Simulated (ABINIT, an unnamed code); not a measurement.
# A GW chain in ABINIT: AgCl (Pm-3m)

How does a plane-wave GW calculation on AgCl (Pm-3m) run from the first input to the gap?

Method: LDA and many-body steps on it, plane waves, in ABINIT 10.8.3.

**1. Starting point**

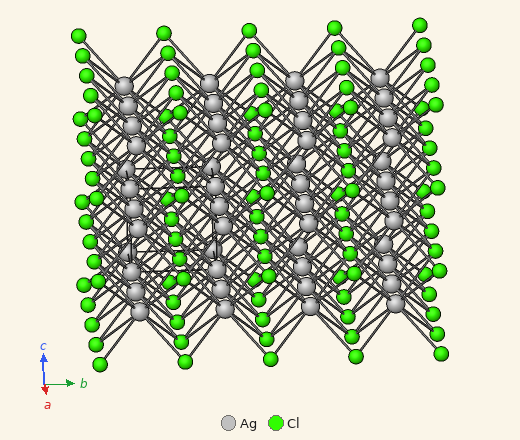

Start, viewed slightly off an axis; silver light grey, chlorine green. 3×3×2 cells are drawn. Some periodic images of atoms are drawn too.

Coordinates:

```cif
data_structure
_symmetry_space_group_name_H-M 'P 1'
_symmetry_Int_Tables_number 1
_cell_length_a 3.4340
_cell_length_b 3.4340
_cell_length_c 3.4340
_cell_angle_alpha 90.000
_cell_angle_beta 90.000
_cell_angle_gamma 90.000
_cell_volume 40.49
loop_
_atom_site_label
_atom_site_type_symbol
_atom_site_fract_x
_atom_site_fract_y
_atom_site_fract_z
_atom_site_occupancy
Ag1 Ag 0.00000 0.00000 0.00000 1
Cl2 Cl 0.50000 0.50000 0.50000 1
```

The cell and positions are those that the Materials Project relaxed with its own functionals (PBE, PBE+U or r2SCAN), kept fixed. This is not the form that AgCl usually takes at ambient conditions.

**2. Ground state**

This step: ABINIT 10.8.3; DFT, LDA, plane waves, norm-conserving pseudopotentials.

The ground-state density comes first.

Contents of run.abi:

```
acell 3*1.0 Angstrom
rprim 
  3.433973000000 0.000000000000 0.000000000000
  0.000000000000 3.433973000000 0.000000000000
  0.000000000000 0.000000000000 3.433973000000
ntypat 2
znucl 47 17
natom 2
typat 1 2
xred 
  0.000000000000 0.000000000000 0.000000000000
  0.500000000000 0.500000000000 0.500000000000
pp_dirpath "pseudos"
pseudos "Ag.upf, Cl.upf"
ecut 39
ngkpt 6 6 6
nshiftk 1
shiftk 0 0 0
kptopt 1
chksymbreak 0
nband 18
occopt 1
tolvrs 1e-10
nstep 60
prtwf 0
optforces 0
optstress 0
indata_prefix "in"
outdata_prefix "out"
tmpdata_prefix "tmp"
```

Command:

```console
$ OMP_NUM_THREADS=1 mpirun -n 4 abinit run.abi > log
```

Numbers of over 12 decimals in the logs are rounded to 6 here.

What it wrote:

```text
.Version 10.8.3 of ABINIT. v10.8.2 released Aug 2026.

 Symmetries : space group Pm -3 m (#221); Bravais cP (primitive cubic)
================================================================================
 Values of the parameters that define the memory need of the present run
     intxc =       0    ionmov =       0      iscf =       7    lmnmax =       6
     lnmax =       6     mgfft =      40  mpssoang =       3    mqgrid =    3001
     natom =       2  nloc_mem =       1    nspden =       1   nspinor =       1
    nsppol =       1      nsym =      48    n1xccc =    2501    ntypat =       2
    occopt =       1   xclevel =       1
-    mband =          18        mffmem =           1         mkmem =           5
       mpw =        3200          nfft =       64000          nkpt =          20
================================================================================
  Rough estimation (10% accuracy) of disk space for files :
================================================================================

--------------------------------------------------------------------------------
------------- Echo of variables that govern the present computation ------------
--------------------------------------------------------------------------------
 -outvars: echo values of preprocessed input variables --------
            acell      1.8897261259E+00  1.8897261259E+00  1.8897261259E+00 Bohr

      chksymbreak           0
             ecut      3.90000000E+01 Hartree
-          fftalg         312

              ixc       -1012
              kpt      0.00000000E+00  0.00000000E+00  0.00000000E+00
                       1.66666667E-01  0.00000000E+00  0.00000000E+00
                       3.33333333E-01  0.00000000E+00  0.00000000E+00
                       5.00000000E-01  0.00000000E+00  0.00000000E+00
                       1.66666667E-01  1.66666667E-01  0.00000000E+00
                       3.33333333E-01  1.66666667E-01  0.00000000E+00
                       5.00000000E-01  1.66666667E-01  0.00000000E+00
                       3.33333333E-01  3.33333333E-01  0.00000000E+00
                       5.00000000E-01  3.33333333E-01  0.00000000E+00
   [... 9 further rows ...]
                       5.00000000E-01  5.00000000E-01  3.33333333E-01
                       5.00000000E-01  5.00000000E-01  5.00000000E-01
         kptrlatt        6    0    0      0    6    0      0    0    6
          kptrlen      3.89356110E+01
P           mkmem           5
            natom           2
            nband          18
            ngfft          40      40      40
             nkpt          20
            nstep          60
             nsym          48
           ntypat           2
              occ      2.000000  2.000000  2.000000  2.000000  2.000000  2.000000
                       2.000000  2.000000  2.000000  2.000000  2.000000  2.000000
                       2.000000  0.000000  0.000000  0.000000  0.000000  0.000000
        optforces           0
        optstress           0
            prtwf           0
            rprim      3.4339730000E+00  0.0000000000E+00  0.0000000000E+00
[...]
spgroup         221

           tolvrs      1.00000000E-10

             xred      0.0000000000E+00  0.0000000000E+00  0.0000000000E+00
[...]
znucl       47.00000   17.00000

================================================================================

 chkinp: Checking input parameters for consistency.

================================================================================
== DATASET  1 ==================================================================
-   mpi_nproc: 4, omp_nthreads: 1 (-1 if OMP is not activated)

--- !DatasetInfo
iteration_state: {dtset: 1, }
dimensions: {natom: 2, nkpt: 20, mband: 18, nsppol: 1, nspinor: 1, nspden: 1, mpw: 3200, }
cutoff_energies: {ecut:  39.0, pawecutdg:  -1.0, }
electrons: {nelect:   2.60000000E+01, charge:   0.00000000E+00, occopt:   1.00000000E+00, tsmear:   1.00000000E-02, }

 Real(R)+Recip(G) space primitive vectors, cartesian coordinates (Bohr,Bohr^-1):
 R(1)=  6.4892685  0.0000000  0.0000000  G(1)=  0.1541006  0.0000000  0.0000000
 R(2)=  0.0000000  6.4892685  0.0000000  G(2)=  0.0000000  0.1541006  0.0000000
 R(3)=  0.0000000  0.0000000  6.4892685  G(3)=  0.0000000  0.0000000  0.1541006
 Unit cell volume ucvol=  2.7326703E+02 bohr^3
 Angles (23,13,12)=  9.00000000E+01  9.00000000E+01  9.00000000E+01 degrees

 getcut: wavevector=  0.0000  0.0000  0.0000  ngfft=  40  40  40
         ecut(hartree)=     39.000   => boxcut(ratio)=   2.19264

--- Pseudopotential description ------------------------------------------------
- Ag Generated using ONCVPSP code by D. R. Hamann
- 47.00000  19.00000  180309                  znucl, zion, pspdat
12 -1012 2 -1 1484                            pspcod,pspxc,lmax,lloc,mmax
     nproj     2     2     2
  pspatm : epsatm=   27.75151743
         --- l  ekb(1:nproj) -->
[...]
pspatm: atomic psp has been read  and splines computed

- Cl Generated using ONCVPSP code by D. R. Hamann
- 17.00000   7.00000  180309                  znucl, zion, pspdat
12 -1012 2 -1 1016                            pspcod,pspxc,lmax,lloc,mmax
     nproj     2     2     2
  pspatm : epsatm=    8.88507506
         --- l  ekb(1:nproj) -->
[...]
2   -2.920207   -0.831515
 pspatm: atomic psp has been read  and splines computed

   9.52551405E+02                                ecore*ucvol(ha*bohr**3)
--------------------------------------------------------------------------------

_setup2: Arith. and geom. avg. npw (full set) are    3180.319    3180.308

================================================================================

--- !BeginCycle
iteration_state: {dtset: 1, }
solver: {iscf: 7, nstep: 60, nline: 4, wfoptalg: 0, }
tolerances: {tolvrs: 1.00E-10, }

     iter   Etot(hartree)      deltaE(h)  residm     vres2
 ETOT  1  -171.24641401052    -1.712E+02 1.641E-01 1.304E+02
 ETOT  2  -171.39524715183    -1.488E-01 4.577E-03 1.900E+01
 ETOT  3  -171.39802623190    -2.779E-03 6.507E-04 5.932E-01
 ETOT  4  -171.39805001805    -2.379E-05 3.490E-04 2.089E-01
 ETOT  5  -171.39810760690    -5.759E-05 8.060E-05 1.037E-03
 ETOT  6  -171.39810790868    -3.018E-07 4.111E-05 2.289E-05
 ETOT  7  -171.39810791571    -7.023E-09 1.614E-05 1.027E-07
 ETOT  8  -171.39810791574    -3.632E-11 1.038E-05 1.852E-09
 ETOT  9  -171.39810791574     2.188E-12 6.998E-06 3.845E-12

 At SCF step    9       vres2   =  3.85E-12 < tolvrs=  1.00E-10 =>converged.

--- !ResultsGS
iteration_state: {dtset: 1, }
comment   : Summary of ground state results
lattice_vectors:
- [  6.4892685,   0.0000000,   0.0000000, ]
- [  0.0000000,   6.4892685,   0.0000000, ]
- [  0.0000000,   0.0000000,   6.4892685, ]
lattice_lengths: [   6.48927,    6.48927,    6.48927, ]
lattice_angles: [ 90.000,  90.000,  90.000, ] # degrees, (23, 13, 12)
lattice_volume:   2.7326703E+02
convergence: {deltae:  2.188E-12, res2:  3.845E-12, residm:  6.998E-06, diffor:  0.000E+00, }
etotal    :  -1.71398108E+02
entropy   :   0.00000000E+00
fermie    :   1.65894675E-01
cartesian_stress_tensor: null
pressure_GPa: null
xred      :
- [  0.0000E+00,   0.0000E+00,   0.0000E+00, Ag]
- [  5.0000E-01,   5.0000E-01,   5.0000E-01, Cl]
cartesian_forces: null
force_length_stats: {min: null, max: null, mean: null, }

 Integrated electronic density in atomic spheres:
 ------------------------------------------------
 Atom  Sphere_radius  Integrated_density
    1        2.00000         16.33034650
    2        2.00000          4.96990312
================================================================================

 ----iterations are completed or convergence reached----

 Mean square residual over all n,k,spin=   24.812E-09; max=  69.979E-07
 reduced coordinates (array xred) for    2 atoms
       0.000000000000      0.000000000000      0.000000000000
       0.500000000000      0.500000000000      0.500000000000
 rms dE/dt=  0.0000E+00; max dE/dt=  0.0000E+00; dE/dt below (all hartree)
    1       0.000000000000      0.000000000000      0.000000000000
    2       0.000000000000      0.000000000000      0.000000000000

 cartesian coordinates (angstrom) at end:
    1      0.000000     0.000000     0.000000
    2      1.716986     1.716986     1.716986
 length scales=  1.889726125908  1.889726125908  1.889726125908 bohr
              =  1.000000000000  1.000000000000  1.000000000000 angstroms
 prteigrs : about to open file out_EIG
 Fermi (or HOMO) energy (hartree) =   0.16589   Average Vxc (hartree)=  -0.40974
 Eigenvalues (hartree) for nkpt=  20  k points:
 kpt#   1, nband= 18, wtk=  0.00463, kpt=  0.0000  0.0000  0.0000 (reduced coord)
  -3.12359   -1.78529   -1.78529   -1.78529   -0.36749    0.06254    0.06254    0.09791
   0.09791    0.09791    0.11025    0.11025    0.11025    0.17593    0.50299    0.50299
   0.65603    0.65603
 prteigrs : prtvol=0 or 1, do not print more k-points.

--- !EnergyTerms
iteration_state     : {dtset: 1, }
comment             : Components of total free energy in Hartree
kinetic             :  5.87074057535134E+01
hartree             :  4.83131913912508E+01
xc                  : -2.74551242514876E+01
Ewald energy        : -1.06067959427003E+02
psp_core            :  3.48578977212066E+00
local_psp           : -1.48207366713689E+02
non_local_psp       : -1.74044440446015E-01
total_energy        : -1.71398107915740E+02
total_energy_eV     : -4.66398011632554E+03
band_energy         : -1.63105656619984E+01

== END DATASET(S) ==============================================================
================================================================================

 -outvars: echo values of variables after computation  --------
           etotal     -1.7139810792E+02
            nband          18
             nkpt          20
          spgroup         221
 [... the other variables as echoed above ...]

 Calculation completed.
```

Wall time 7.7 s (4 MPI ranks of Intel Xeon 6975P-C (Granite Rapids), shared host); peak memory 0.35 GiB.

Numbers from this step:

| Property | Result |
| --- | --- |
| total energy | -4663.9801 eV |
| gap | 0.2732 eV |
| k of the valence top | 0.5, 0, 0 |
| k of the conduction bottom | 0, 0, 0 |
| least direct gap | 1.787 eV |

The gap is indirect, with the least direct gap 1.51 eV higher.

**3. Bands along the symmetry lines**

The cheap functional maps the bands first; the places of the edges decide which points the dearer methods must see.

Contents of run.abi:

```
acell 3*1.0 Angstrom
rprim 
  3.433973000000 0.000000000000 0.000000000000
  0.000000000000 3.433973000000 0.000000000000
  0.000000000000 0.000000000000 3.433973000000
ntypat 2
znucl 47 17
natom 2
typat 1 2
xred 
  0.000000000000 0.000000000000 0.000000000000
  0.500000000000 0.500000000000 0.500000000000
pp_dirpath "pseudos"
pseudos "Ag.upf, Cl.upf"
ecut 39
iscf -2
irdden 1
kptopt 0
nkpt 50
kpt 
  0.00000000 0.00000000 0.00000000
  0.00000000 0.06250000 0.00000000
  0.00000000 0.12500000 0.00000000
  0.00000000 0.18750000 0.00000000
  0.00000000 0.25000000 0.00000000
  0.00000000 0.31250000 0.00000000
  0.00000000 0.37500000 0.00000000
  0.00000000 0.43750000 0.00000000
  0.00000000 0.50000000 0.00000000
  0.06250000 0.50000000 0.00000000
  0.12500000 0.50000000 0.00000000
  0.18750000 0.50000000 0.00000000
  0.25000000 0.50000000 0.00000000
  0.31250000 0.50000000 0.00000000
  0.37500000 0.50000000 0.00000000
  0.43750000 0.50000000 0.00000000
  0.50000000 0.50000000 0.00000000
  0.43750000 0.43750000 0.00000000
  0.37500000 0.37500000 0.00000000
  0.31250000 0.31250000 0.00000000
  0.25000000 0.25000000 0.00000000
  0.18750000 0.18750000 0.00000000
  0.12500000 0.12500000 0.00000000
  0.06250000 0.06250000 0.00000000
  0.00000000 0.00000000 0.00000000
  0.06250000 0.06250000 0.06250000
  0.12500000 0.12500000 0.12500000
  0.18750000 0.18750000 0.18750000
  0.25000000 0.25000000 0.25000000
  0.31250000 0.31250000 0.31250000
  0.37500000 0.37500000 0.37500000
  0.43750000 0.43750000 0.43750000
  0.50000000 0.50000000 0.50000000
  0.43750000 0.50000000 0.43750000
  0.37500000 0.50000000 0.37500000
  0.31250000 0.50000000 0.31250000
  0.25000000 0.50000000 0.25000000
  0.18750000 0.50000000 0.18750000
  0.12500000 0.50000000 0.12500000
  0.06250000 0.50000000 0.06250000
  0.00000000 0.50000000 0.00000000
  0.50000000 0.50000000 0.50000000
  0.50000000 0.50000000 0.43750000
  0.50000000 0.50000000 0.37500000
  0.50000000 0.50000000 0.31250000
  0.50000000 0.50000000 0.25000000
  0.50000000 0.50000000 0.18750000
  0.50000000 0.50000000 0.12500000
  0.50000000 0.50000000 0.06250000
  0.50000000 0.50000000 0.00000000
istwfk *1
nband 20
nbdbuf 2
tolwfr 1e-08
nstep 40
prtwf 0
prtvol 0
indata_prefix "in"
outdata_prefix "out"
tmpdata_prefix "tmp"
```

What it wrote:

```text
.Version 10.8.3 of ABINIT. v10.8.2 released Aug 2026.

 Symmetries : space group Pm -3 m (#221); Bravais cP (primitive cubic)
[... echo of the input left out ...]
== DATASET  1 ==================================================================
-   mpi_nproc: 4, omp_nthreads: 1 (-1 if OMP is not activated)

--- !DatasetInfo
iteration_state: {dtset: 1, }
dimensions: {natom: 2, nkpt: 50, mband: 20, nsppol: 1, nspinor: 1, nspden: 1, mpw: 3202, }
cutoff_energies: {ecut:  39.0, pawecutdg:  -1.0, }
electrons: {nelect:   2.60000000E+01, charge:   0.00000000E+00, occopt:   1.00000000E+00, tsmear:   1.00000000E-02, }

 Real(R)+Recip(G) space primitive vectors, cartesian coordinates (Bohr,Bohr^-1):
 R(1)=  6.4892685  0.0000000  0.0000000  G(1)=  0.1541006  0.0000000  0.0000000
 R(2)=  0.0000000  6.4892685  0.0000000  G(2)=  0.0000000  0.1541006  0.0000000
 R(3)=  0.0000000  0.0000000  6.4892685  G(3)=  0.0000000  0.0000000  0.1541006
 Unit cell volume ucvol=  2.7326703E+02 bohr^3
 Angles (23,13,12)=  9.00000000E+01  9.00000000E+01  9.00000000E+01 degrees

 getcut: wavevector=  0.0000  0.0000  0.0000  ngfft=  40  40  40
         ecut(hartree)=     39.000   => boxcut(ratio)=   2.19264

--- Pseudopotential description ------------------------------------------------
- Ag Generated using ONCVPSP code by D. R. Hamann
- 47.00000  19.00000  180309                  znucl, zion, pspdat
12 -1012 2 -1 1484                            pspcod,pspxc,lmax,lloc,mmax
     nproj     2     2     2
  pspatm : epsatm=   27.75151743
         --- l  ekb(1:nproj) -->
             0    9.563916   -0.377404
             1    3.385278   -0.142579
             2   -1.707172   -0.417657
 pspatm: atomic psp has been read  and splines computed

- Cl Generated using ONCVPSP code by D. R. Hamann
- 17.00000   7.00000  180309                  znucl, zion, pspdat
12 -1012 2 -1 1016                            pspcod,pspxc,lmax,lloc,mmax
     nproj     2     2     2
  pspatm : epsatm=    8.88507506
         --- l  ekb(1:nproj) -->
[...]
pspatm: atomic psp has been read  and splines computed

--------------------------------------------------------------------------------

================================================================================
 prteigrs : about to open file out_EIG
 Non-SCF case, kpt    1 (  0.00000  0.00000  0.00000), residuals and eigenvalues=
  8.73E-09  1.36E-09  1.45E-09  3.43E-09  6.04E-09  3.52E-09  4.82E-09  2.31E-09
  2.38E-09  5.95E-09  1.64E-09  4.50E-09  6.01E-09  6.63E-09  4.25E-09  7.33E-09
  2.32E-09  4.03E-09  1.17E-08  4.82E-09
 -3.1236E+00 -1.7853E+00 -1.7853E+00 -1.7853E+00 -3.6749E-01  6.2544E-02
  6.2544E-02  9.7912E-02  9.7912E-02  9.7912E-02  1.1025E-01  1.1025E-01
  1.1025E-01  1.7593E-01  5.0299E-01  5.0299E-01  6.5603E-01  6.5603E-01
  6.5603E-01  7.4541E-01
 Non-SCF case, kpt    2 (  0.00000  0.06250  0.00000), residuals and eigenvalues=
[...]
6.5100E-01  7.4781E-01
 Non-SCF case, kpt    3 (  0.00000  0.12500  0.00000), residuals and eigenvalues=
[...]
6.01E-09  9.58E-09  8.94E-09  4.38E-04
[...]
6.4191E-01  7.4484E-01
[...]
Non-SCF case, kpt   49 (  0.50000  0.50000  0.06250), residuals and eigenvalues=
[...]
6.6453E-01  6.8810E-01
 Non-SCF case, kpt   50 (  0.50000  0.50000  0.00000), residuals and eigenvalues=
[...]
3.2347E-02  7.0944E-02  8.6082E-02  8.7102E-02  8.7102E-02  1.0925E-01
  1.3401E-01  2.5852E-01  4.8446E-01  4.8446E-01  5.4569E-01  6.5585E-01
  6.5585E-01  7.1368E-01

--- !ResultsGS
iteration_state: {dtset: 1, }
comment   : Summary of ground state results
lattice_vectors:
- [  6.4892685,   0.0000000,   0.0000000, ]
- [  0.0000000,   6.4892685,   0.0000000, ]
- [  0.0000000,   0.0000000,   6.4892685, ]
lattice_lengths: [   6.48927,    6.48927,    6.48927, ]
lattice_angles: [ 90.000,  90.000,  90.000, ] # degrees, (23, 13, 12)
lattice_volume:   2.7326703E+02
convergence: {deltae:  0.000E+00, res2:  0.000E+00, residm:  9.978E-09, diffor:  0.000E+00, }
etotal    :  -1.71398108E+02
entropy   :   0.00000000E+00
fermie    :   1.65894675E-01
cartesian_stress_tensor: null
pressure_GPa: null
xred      :
- [  0.0000E+00,   0.0000E+00,   0.0000E+00, Ag]
- [  5.0000E-01,   5.0000E-01,   5.0000E-01, Cl]
cartesian_forces: null
force_length_stats: {min: null, max: null, mean: null, }

 Integrated electronic density in atomic spheres:
 ------------------------------------------------
 Atom  Sphere_radius  Integrated_density
[...]
================================================================================

 ----iterations are completed or convergence reached----

 Mean square residual over all n,k,spin=   51.384E-10; max=  99.780E-10
 reduced coordinates (array xred) for    2 atoms
       0.000000000000      0.000000000000      0.000000000000
       0.500000000000      0.500000000000      0.500000000000

 cartesian coordinates (angstrom) at end:
[...]
length scales=  1.889726125908  1.889726125908  1.889726125908 bohr
              =  1.000000000000  1.000000000000  1.000000000000 angstroms
 prteigrs : about to open file out_EIG
 Eigenvalues (hartree) for nkpt=  50  k points:
 kpt#   1, nband= 20, wtk=  1.00000, kpt=  0.0000  0.0000  0.0000 (reduced coord)
[...]
kpt#   2, nband= 20, wtk=  1.00000, kpt=  0.0000  0.0625  0.0000 (reduced coord)
[...]
kpt#   3, nband= 20, wtk=  1.00000, kpt=  0.0000  0.1250  0.0000 (reduced coord)
[...]
kpt#  49, nband= 20, wtk=  1.00000, kpt=  0.5000  0.5000  0.0625 (reduced coord)
[...]
0.55160    0.66453    0.66453    0.68810
 kpt#  50, nband= 20, wtk=  1.00000, kpt=  0.5000  0.5000  0.0000 (reduced coord)
  -3.12356   -1.78562   -1.78562   -1.78524   -0.33844    0.03235    0.03235    0.07094
   0.08608    0.08710    0.08710    0.10925    0.13401    0.25852    0.48446    0.48446
   0.54569    0.65585    0.65585    0.71368

== END DATASET(S) ==============================================================
================================================================================

 -outvars: echo values of variables after computation  --------
            nband          20
             nkpt          50
          spgroup         221
 [... the other variables as echoed above ...]

 Calculation completed.
```

Elapsed: 8.9 s, on 4 MPI ranks; peak memory 0.35 GiB.

Numbers from this step:

- gap: 0.2732 eV
- k of the valence top: 0, 0.5, 0
- k of the conduction bottom: 0, 0, 0
- least direct gap: 1.787 eV

The gap is 0.273 eV, as in the run before at this level.

Electronic bands along the path, in eV, zero at the top of the highest filled band:

```
    point  band 10  band 11  band 12  band 13  band 14  band 15  band 16  band 17
        Γ    -1.85    -1.51    -1.51    -1.51     0.27     9.17     9.17    13.34
        X    -1.80    -1.47     0.00     0.00     4.62     5.28     9.14     9.69
        M    -2.14    -2.14    -1.54    -0.87     2.52     8.67     8.67    10.33
        Γ    -1.85    -1.51    -1.51    -1.51     0.27     9.17     9.17    13.34
        R    -1.52    -0.19    -0.19    -0.19     4.51     4.51     4.51     6.39
        X    -1.80    -1.47     0.00     0.00     4.62     5.28     9.14     9.69
jump to R    -1.52    -0.19    -0.19    -0.19     4.51     4.51     4.51     6.39
        M    -2.14    -2.14    -1.54    -0.87     2.52     8.67     8.67    10.33
```

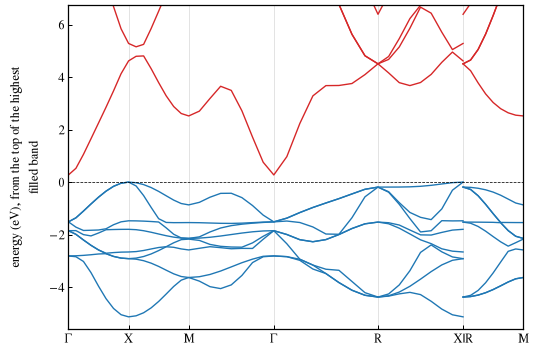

Electronic bands along the path; lines of filled and empty bands in two colours.

(Part 1 of 2 ends here.)

[Paths, hosts, dates, memory and timing lines, banners, echoed tables and standing remarks are left out of the program output.]

[Logs are printed without paths, hosts, clocks, repeated set-up lines and the standing remarks that a program may print on its own settings, such as how far it seeks lower states.]

[Runs of the session that timed out or met a known fault of the program may be left out.]

[Hosts, paths, dates, database ids (printed as entryN), source tags and the programs' standing remarks are cut or masked in the printed files.]

[G0W0 gaps are taken among the corrected bands and points alone; a level outside them can change the order at an edge.]

[Where the unnamed code stands beside ABINIT at settings called matched, ABINIT's density can come from a denser mesh and the files from another edition; pairs whose starting gaps differed by over 0.03 eV were left out, so agreement reads better than it is.]
